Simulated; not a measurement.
Run report: NaCl, elastic-constant calculation (part 1 of 2)

The run: elastic-constant calculation of NaCl (Fm-3m, 2 atoms in the cell). Method and program: DFT, r2SCAN, all-electron LAPW, no spin polarisation.

The structure derives from an entry of the Crystallography Open Database. Figures and captions count atoms from 1; the log counts them from 0 in places.

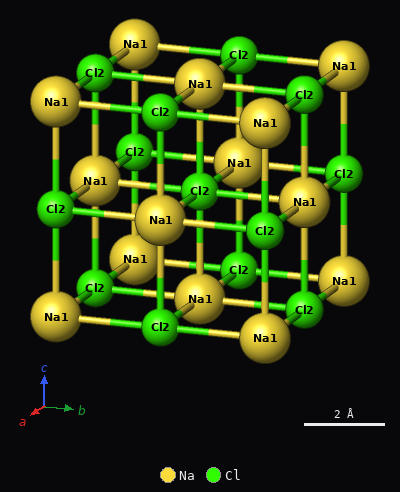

The structure (ball-and-stick view of the cell 4 times as large as that of the calculation, set on its symmetry axes, seen slightly off an axis; atoms are numbered from 1 in the order of the input). Near neighbours in the crystal (not all of them lie inside the picture): Na has 6 Cl at 2.80 Å; Cl has 6 Na at 2.80 Å.

## The input
```yaml
crystal:
  lattice:
    - [0.0, 2.80398085567, 2.80398085567]
    - [2.80398085567, 0.0, 2.80398085567]
    - [2.80398085567, 2.80398085567, 0.0]
  atoms:
    - { symbol: Na, position: [0.0, 0.0, 0.0] }
    - { symbol: Cl, position: [0.5, 0.5, 0.5] }
kpoints:
  mp_grid: { grid: [8, 8, 8] }
scf:
  occupations: { method: tetrahedron_uncorrected }
hamiltonian:
  xc: r2scan
  pseudopotentials: { kind: all_electron, lapw: { basis_error: 0.0005 } }
elastic:
  mode: relaxed_ion
  stencil: four_point
  amplitude: 0.003
```

Run as:
```bash
dft run input.yaml --threads 1 --pin off --max-ram 2560MiB --backend cpu --events-out ev --progress --plain --runs-dir out
```

## What the program printed
```
LAPW: plane waves up to 7.154 Å⁻¹, error target 5.0e-4 eV per atom; small_component_spin mean_spin; Na in spheres of 1.363 Å, 9 of its electrons in bands, Dirac shells []; Cl in spheres of 1.357 Å, 15 of its electrons in bands, Dirac shells [] (how accurate: hamiltonian.pseudopotentials.lapw.basis_error, Limitations)
Engine: dft, aarch64-unknown-linux-gnu
Pseudopotentials: kind: all_electron
Pseudopotential: Na, LAPW, valence charge 9, lapw/all_electron/scalar/gaussian/Na, Koelling and Harmon's equation, gaussian nucleus
Pseudopotential: Cl, LAPW, valence charge 15, lapw/all_electron/scalar/gaussian/Cl, Koelling and Harmon's equation, gaussian nucleus
Functional definition: r2SCAN
  parameter k0 = 0.174
  parameter k1 = 0.065
  parameter a1 = 4.9479
  exchange = r2scan_x(k0 = k0, k1 = k1, a1 = a1)
  correlation = r2scan_c
davidson cushion auto → on  (no smearing: the cushion is to keep the highest requested band from converging to the state above it; pin scf.eigensolver.cushion to override)
Crystal: 2 atoms, lattice volume = 44.092 Å³
Basis set: ecut = 195.01135530877963 eV, 283 PW (Γ), exchange–correlation at level 3
Bands: 16, of which v1, the nominal top of the filled ones, is band 12 counted from 1 (11 counted from 0)
Symmetry: 48 space group operations
Space group: Fm-3m (ITA 225), of the structure as read, at distance tolerance 3.5e-5 Å
k-points: 29 of 512
Non-local potential: Na, projectors of the file, none
Non-local potential: Cl, projectors of the file, none
Initial density: superposition of atomic densities (chi_scale 0.1, normalization cell, long waves kept (reshape's long-wave potential 0.00 eV rms))
Initial wavefunctions: plane waves of lowest kinetic energy (no species holds an atomic orbital)
Functional: x = r2scan, c = r2scan; τ floored in thin density (d = 2e-4 eV/Å³)
iter 1 solved again at ethr=1.85e-3 eV; its pass at ethr=1.00e-1 eV (dr2=4.43e-1 eV) is discarded
SCF iter   1: F=—  HF=-16988.997940 eV  |F-HF|=—  |Δ(HF+E_count)|=         —  Δρ=2.26e-2  dr2=4.42e-1  dr2_τ=8.24e-2  ethr=1.85e-3  ⟨swp⟩=2.0  Hψ=2943  notcnv=0
preconditioner: auto → none  [insulator: Δε(μ)=6.476 eV  Ē_g=22.023 eV  n_scr=14 (ndim 8)  ℏωp=20.9 eV  f_vac=0.000  ε∞_Penn≈1.9]
iter 2 solved again at ethr=1.18e-4 eV; its pass at ethr=1.84e-3 eV (dr2=2.82e-2 eV) is discarded
SCF iter   2: F=—  HF=-16988.838213 eV  |F-HF|=—  |Δ(HF+E_count)|=   1.60e-1  Δρ=5.86e-3  dr2=2.82e-2  dr2_τ=1.13e-2  ethr=1.18e-4  ⟨swp⟩=2.0  Hψ=2523  notcnv=0
SCF iter   3: F=—  HF=-16988.848460 eV  |F-HF|=—  |Δ(HF+E_count)|=         —  Δρ=2.55e-3  dr2=5.36e-3  dr2_τ=2.97e-4  ethr=1.17e-4  ⟨swp⟩=3.0  Hψ=1507  notcnv=0
the basis was enlarged: its passes take 506.7 KiB over the memory plan, 1 of 1 planned eigensolver slots
SCF iter   4: F=—  HF=-16988.851667 eV  |F-HF|=—  |Δ(HF+E_count)|=   3.21e-3  Δρ=1.15e-4  dr2=6.98e-6  dr2_τ=8.32e-6  ethr=2.23e-5  ⟨swp⟩=3.0  Hψ=1508  notcnv=0
SCF iter   5: F=—  HF=-16988.851689 eV  |F-HF|=—  |Δ(HF+E_count)|=   2.20e-5  Δρ=2.53e-5  dr2=1.95e-7  dr2_τ=9.71e-7  ethr=2.91e-8  ⟨swp⟩=4.0  Hψ=1711  notcnv=0
SCF iter   6: F=—  HF=-16988.851691 eV  |F-HF|=—  |Δ(HF+E_count)|=   1.14e-6  Δρ=7.01e-6  dr2=1.49e-8  dr2_τ=4.74e-8  ethr=8.13e-10  ⟨swp⟩=4.0  Hψ=1704  notcnv=0
SCF iter   7: F=—  HF=-16988.851691 eV  |F-HF|=—  |Δ(HF+E_count)|=   1.31e-7  Δρ=6.24e-7  dr2=2.46e-10  dr2_τ=1.64e-10  ethr=6.19e-11  ⟨swp⟩=4.0  Hψ=1817  notcnv=0
SCF iter   8: F=—  HF=-16988.851691 eV  |F-HF|=—  |Δ(HF+E_count)|=  5.13e-10  Δρ=5.06e-8  dr2=7.81e-13  dr2_τ=1.41e-12  ethr=2.91e-12 (applied; sched 1.02e-12)  ⟨swp⟩=3.0  Hψ=1509  notcnv=0
SCF iter   9: F=-16988.851691 eV  HF=-16988.851691 eV  |F-HF|=1.09e-11  |Δ(HF+E_count)|=  1.46e-11  Δρ=3.26e-9  dr2=4.34e-15  dr2_τ=2.06e-15  ethr=2.63e-12 (applied; sched 1.00e-12)  ⟨swp⟩=2.0  Hψ=1392  notcnv=0
SCF 1 converged in 9 iterations: F = -16988.851691 eV  dr2 = 4.34e-15
Initial density: handed on by an earlier stage of this run
Initial wavefunctions: those handed on with the density
iter 1 solved again at ethr=1.00e-12 eV; its pass at ethr=1.00e-1 eV (dr2=2.71e-13 eV) is discarded
SCF iter   1: F=—  HF=-16988.851691 eV  |F-HF|=—  |Δ(HF+E_count)|=         —  Δρ=8.72e-8  dr2=1.33e-12  dr2_τ=9.80e-13  ethr=2.85e-12 (applied; sched 1.00e-12)  ⟨swp⟩=4.0  Hψ=2432  notcnv=0
preconditioner: auto → none  [insulator: Δε(μ)=5.968 eV  Ē_g=22.146 eV  n_scr=14 (ndim 8)  ℏωp=20.9 eV  f_vac=0.140  ε∞_Penn≈1.9]
SCF iter   2: F=—  HF=-16988.851691 eV  |F-HF|=—  |Δ(HF+E_count)|=   3.37e-7  Δρ=4.26e-8  dr2=3.27e-13  dr2_τ=9.33e-13  ethr=3.51e-12 (applied; sched 1.00e-12)  ⟨swp⟩=3.9  Hψ=1838  notcnv=0
SCF iter   3: F=—  HF=-16988.851691 eV  |F-HF|=—  |Δ(HF+E_count)|=  3.64e-12  Δρ=2.91e-8  dr2=1.51e-13  dr2_τ=2.12e-13  ethr=2.63e-12 (applied; sched 1.00e-12)  ⟨swp⟩=2.0  Hψ=1392  notcnv=0
SCF iter   4: F=-16988.851691 eV  HF=-16988.851691 eV  |F-HF|=2.91e-11  |Δ(HF+E_count)|=  4.73e-11  Δρ=1.87e-8  dr2=6.24e-14  dr2_τ=4.76e-14  ethr=2.63e-12 (applied; sched 1.00e-12)  ⟨swp⟩=2.0  Hψ=1392  notcnv=0
SCF 2 converged in 4 iterations: F = -16988.851691 eV  dr2 = 6.24e-14
Crystal: 2 atoms, lattice volume = 43.827 Å³
Basis set: ecut = 195.79532187338316 eV, 283 PW (Γ), exchange–correlation at level 3
Symmetry: 16 space group operations
k-points: 59 of 512
Initial wavefunctions: plane waves of lowest kinetic energy (no species holds an atomic orbital; no wavefunctions were taken with the density)
iter 1 solved again at ethr=6.46e-8 eV; its pass at ethr=1.00e-1 eV (dr2=1.55e-5 eV) is discarded
SCF iter   1: F=—  HF=-16988.851425 eV  |F-HF|=—  |Δ(HF+E_count)|=         —  Δρ=1.68e-4  dr2=1.96e-5  dr2_τ=5.96e-7  ethr=6.46e-8  ⟨swp⟩=5.7  Hψ=8372  notcnv=0
preconditioner: auto → none  [insulator: Δε(μ)=5.989 eV  Ē_g=22.168 eV  n_scr=14 (ndim 8)  ℏωp=21.0 eV  f_vac=0.140  ε∞_Penn≈1.9]
SCF iter   2: F=—  HF=-16988.851422 eV  |F-HF|=—  |Δ(HF+E_count)|=   2.92e-6  Δρ=7.00e-5  dr2=3.29e-6  dr2_τ=5.17e-7  ethr=6.46e-8  ⟨swp⟩=2.9  Hψ=2898  notcnv=0
iter 3 solved again at ethr=5.89e-10 eV; its pass at ethr=1.37e-8 eV (dr2=1.41e-7 eV) is discarded
SCF iter   3: F=—  HF=-16988.851423 eV  |F-HF|=—  |Δ(HF+E_count)|=   1.06e-6  Δρ=1.55e-5  dr2=1.41e-7  dr2_τ=4.11e-8  ethr=5.89e-10  ⟨swp⟩=2.0  Hψ=5181  notcnv=0
SCF iter   4: F=—  HF=-16988.851423 eV  |F-HF|=—  |Δ(HF+E_count)|=   1.35e-7  Δρ=3.66e-6  dr2=3.57e-9  dr2_τ=3.35e-10  ethr=5.88e-10  ⟨swp⟩=3.0  Hψ=3102  notcnv=0
SCF iter   5: F=—  HF=-16988.851423 eV  |F-HF|=—  |Δ(HF+E_count)|=   1.57e-8  Δρ=1.66e-7  dr2=9.16e-12  dr2_τ=4.31e-12  ethr=1.49e-11  ⟨swp⟩=3.7  Hψ=3393  notcnv=0
SCF iter   6: F=—  HF=-16988.851423 eV  |F-HF|=—  |Δ(HF+E_count)|=  1.35e-10  Δρ=2.51e-8  dr2=1.53e-13  dr2_τ=2.72e-12  ethr=2.63e-12 (applied; sched 1.00e-12)  ⟨swp⟩=2.0  Hψ=2832  notcnv=0
SCF iter   7: F=-16988.851423 eV  HF=-16988.851423 eV  |F-HF|=3.64e-12  |Δ(HF+E_count)|=  3.27e-11  Δρ=8.77e-9  dr2=2.31e-14  dr2_τ=1.02e-14  ethr=2.63e-12 (applied; sched 1.00e-12)  ⟨swp⟩=2.0  Hψ=2832  notcnv=0
SCF 3 converged in 7 iterations: F = -16988.851423 eV  dr2 = 2.31e-14
Crystal: 2 atoms, lattice volume = 43.959 Å³
Basis set: ecut = 195.40235568349559 eV, 283 PW (Γ), exchange–correlation at level 3
iter 1 solved again at ethr=1.82e-8 eV; its pass at ethr=1.00e-1 eV (dr2=4.36e-6 eV) is discarded
SCF iter   1: F=—  HF=-16988.851634 eV  |F-HF|=—  |Δ(HF+E_count)|=         —  Δρ=8.37e-5  dr2=4.90e-6  dr2_τ=1.45e-7  ethr=1.82e-8  ⟨swp⟩=6.5  Hψ=8781  notcnv=0
preconditioner: auto → none  [insulator: Δε(μ)=5.978 eV  Ē_g=22.157 eV  n_scr=14 (ndim 8)  ℏωp=21.0 eV  f_vac=0.140  ε∞_Penn≈1.9]
SCF iter   2: F=—  HF=-16988.851633 eV  |F-HF|=—  |Δ(HF+E_count)|=   9.88e-7  Δρ=3.48e-5  dr2=8.20e-7  dr2_τ=1.29e-7  ethr=1.82e-8  ⟨swp⟩=2.9  Hψ=2892  notcnv=0
iter 3 solved again at ethr=1.50e-10 eV; its pass at ethr=3.42e-9 eV (dr2=3.61e-8 eV) is discarded
SCF iter   3: F=—  HF=-16988.851633 eV  |F-HF|=—  |Δ(HF+E_count)|=   2.64e-7  Δρ=7.79e-6  dr2=3.60e-8  dr2_τ=9.83e-9  ethr=1.50e-10  ⟨swp⟩=2.0  Hψ=5180  notcnv=0
SCF iter   4: F=—  HF=-16988.851633 eV  |F-HF|=—  |Δ(HF+E_count)|=   3.54e-8  Δρ=1.82e-6  dr2=8.90e-10  dr2_τ=8.31e-11  ethr=1.50e-10  ⟨swp⟩=3.0  Hψ=3111  notcnv=0
SCF iter   5: F=—  HF=-16988.851633 eV  |F-HF|=—  |Δ(HF+E_count)|=   3.98e-9  Δρ=8.17e-8  dr2=2.19e-12  dr2_τ=1.10e-12  ethr=3.71e-12  ⟨swp⟩=3.7  Hψ=3393  notcnv=0
SCF iter   6: F=—  HF=-16988.851633 eV  |F-HF|=—  |Δ(HF+E_count)|=  9.09e-11  Δρ=1.27e-8  dr2=4.00e-14  dr2_τ=6.92e-13  ethr=2.63e-12 (applied; sched 1.00e-12)  ⟨swp⟩=2.0  Hψ=2832  notcnv=0
SCF iter   7: F=-16988.851633 eV  HF=-16988.851633 eV  |F-HF|=7.28e-12  |Δ(HF+E_count)|=  4.37e-11  Δρ=4.43e-9  dr2=6.04e-15  dr2_τ=2.33e-15  ethr=2.63e-12 (applied; sched 1.00e-12)  ⟨swp⟩=2.0  Hψ=2832  notcnv=0
SCF 4 converged in 7 iterations: F = -16988.851633 eV  dr2 = 6.04e-15
Crystal: 2 atoms, lattice volume = 44.224 Å³
Basis set: ecut = 194.62230506191767 eV, 283 PW (Γ), exchange–correlation at level 3
iter 1 solved again at ethr=4.78e-8 eV; its pass at ethr=1.00e-1 eV (dr2=1.15e-5 eV) is discarded
SCF iter   1: F=—  HF=-16988.851603 eV  |F-HF|=—  |Δ(HF+E_count)|=         —  Δρ=8.30e-5  dr2=4.89e-6  dr2_τ=1.43e-7  ethr=4.78e-8  ⟨swp⟩=5.8  Hψ=8461  notcnv=0
preconditioner: auto → none  [insulator: Δε(μ)=5.954 eV  Ē_g=22.135 eV  n_scr=14 (ndim 8)  ℏωp=20.9 eV  f_vac=0.140  ε∞_Penn≈1.9]
SCF iter   2: F=—  HF=-16988.851602 eV  |F-HF|=—  |Δ(HF+E_count)|=   9.78e-7  Δρ=3.43e-5  dr2=8.10e-7  dr2_τ=1.24e-7  ethr=2.04e-8  ⟨swp⟩=2.5  Hψ=2863  notcnv=0
iter 3 solved again at ethr=1.60e-10 eV; its pass at ethr=3.37e-9 eV (dr2=3.85e-8 eV) is discarded
SCF iter   3: F=—  HF=-16988.851602 eV  |F-HF|=—  |Δ(HF+E_count)|=   2.82e-7  Δρ=7.96e-6  dr2=3.84e-8  dr2_τ=9.03e-9  ethr=1.60e-10  ⟨swp⟩=2.0  Hψ=5182  notcnv=0
SCF iter   4: F=—  HF=-16988.851602 eV  |F-HF|=—  |Δ(HF+E_count)|=   3.78e-8  Δρ=1.81e-6  dr2=8.94e-10  dr2_τ=6.97e-11  ethr=1.60e-10  ⟨swp⟩=3.0  Hψ=3114  notcnv=0
SCF iter   5: F=—  HF=-16988.851602 eV  |F-HF|=—  |Δ(HF+E_count)|=   4.48e-9  Δρ=8.48e-8  dr2=2.41e-12  dr2_τ=2.88e-12  ethr=3.72e-12  ⟨swp⟩=3.7  Hψ=3407  notcnv=0
SCF iter   6: F=—  HF=-16988.851602 eV  |F-HF|=—  |Δ(HF+E_count)|=    0.00e0  Δρ=2.03e-8  dr2=1.20e-13  dr2_τ=4.64e-13  ethr=2.63e-12 (applied; sched 1.00e-12)  ⟨swp⟩=2.0  Hψ=2832  notcnv=0
SCF iter   7: F=-16988.851602 eV  HF=-16988.851602 eV  |F-HF|=1.09e-11  |Δ(HF+E_count)|=  2.18e-11  Δρ=4.51e-9  dr2=6.40e-15  dr2_τ=1.27e-14  ethr=2.63e-12 (applied; sched 1.00e-12)  ⟨swp⟩=2.0  Hψ=2832  notcnv=0
SCF 5 converged in 7 iterations: F = -16988.851602 eV  dr2 = 6.40e-15
Crystal: 2 atoms, lattice volume = 44.356 Å³
Basis set: ecut = 194.2351894272091 eV, 283 PW (Γ), exchange–correlation at level 3
iter 1 solved again at ethr=1.23e-7 eV; its pass at ethr=1.00e-1 eV (dr2=2.95e-5 eV) is discarded
SCF iter   1: F=—  HF=-16988.851375 eV  |F-HF|=—  |Δ(HF+E_count)|=         —  Δρ=1.65e-4  dr2=1.95e-5  dr2_τ=5.59e-7  ethr=1.23e-7  ⟨swp⟩=5.5  Hψ=8220  notcnv=0
preconditioner: auto → none  [insulator: Δε(μ)=5.940 eV  Ē_g=22.124 eV  n_scr=14 (ndim 8)  ℏωp=20.9 eV  f_vac=0.140  ε∞_Penn≈1.9]
SCF iter   2: F=—  HF=-16988.851372 eV  |F-HF|=—  |Δ(HF+E_count)|=   3.00e-6  Δρ=6.83e-5  dr2=3.22e-6  dr2_τ=5.11e-7  ethr=8.14e-8  ⟨swp⟩=2.4  Hψ=2854  notcnv=0
iter 3 solved again at ethr=6.56e-10 eV; its pass at ethr=1.34e-8 eV (dr2=1.58e-7 eV) is discarded
SCF iter   3: F=—  HF=-16988.851373 eV  |F-HF|=—  |Δ(HF+E_count)|=   1.11e-6  Δρ=1.60e-5  dr2=1.57e-7  dr2_τ=3.54e-8  ethr=6.56e-10  ⟨swp⟩=2.0  Hψ=5181  notcnv=0
SCF iter   4: F=—  HF=-16988.851374 eV  |F-HF|=—  |Δ(HF+E_count)|=   1.53e-7  Δρ=3.61e-6  dr2=3.58e-9  dr2_τ=3.12e-10  ethr=6.55e-10  ⟨swp⟩=3.0  Hψ=3115  notcnv=0
SCF iter   5: F=—  HF=-16988.851374 eV  |F-HF|=—  |Δ(HF+E_count)|=   1.68e-8  Δρ=1.64e-7  dr2=9.15e-12  dr2_τ=8.88e-12  ethr=1.49e-11  ⟨swp⟩=3.8  Hψ=3411  notcnv=0
SCF iter   6: F=—  HF=-16988.851374 eV  |F-HF|=—  |Δ(HF+E_count)|=  1.09e-11  Δρ=3.84e-8  dr2=4.21e-13  dr2_τ=2.20e-12  ethr=2.64e-12 (applied; sched 1.00e-12)  ⟨swp⟩=2.0  Hψ=2832  notcnv=0
SCF iter   7: F=-16988.851374 eV  HF=-16988.851374 eV  |F-HF|=1.82e-11  |Δ(HF+E_count)|=  3.27e-11  Δρ=9.04e-9  dr2=2.51e-14  dr2_τ=2.11e-14  ethr=2.64e-12 (applied; sched 1.00e-12)  ⟨swp⟩=2.0  Hψ=2832  notcnv=0
SCF 6 converged in 7 iterations: F = -16988.851374 eV  dr2 = 2.51e-14
Crystal: 2 atoms, lattice volume = 44.091 Å³
Basis set: ecut = 195.0125253856871 eV, 283 PW (Γ), exchange–correlation at level 3
Symmetry: 8 space group operations
k-points: 95 of 512
iter 1 solved again at ethr=3.96e-8 eV; its pass at ethr=1.00e-1 eV (dr2=9.50e-6 eV) is discarded
```

The run behind this (2 atoms in its input) took 78 s (wall time) on one thread of Arm Neoverse V1, with a peak memory of 0.41 GiB. The host was shared, so the time is rough. The program was a development build.
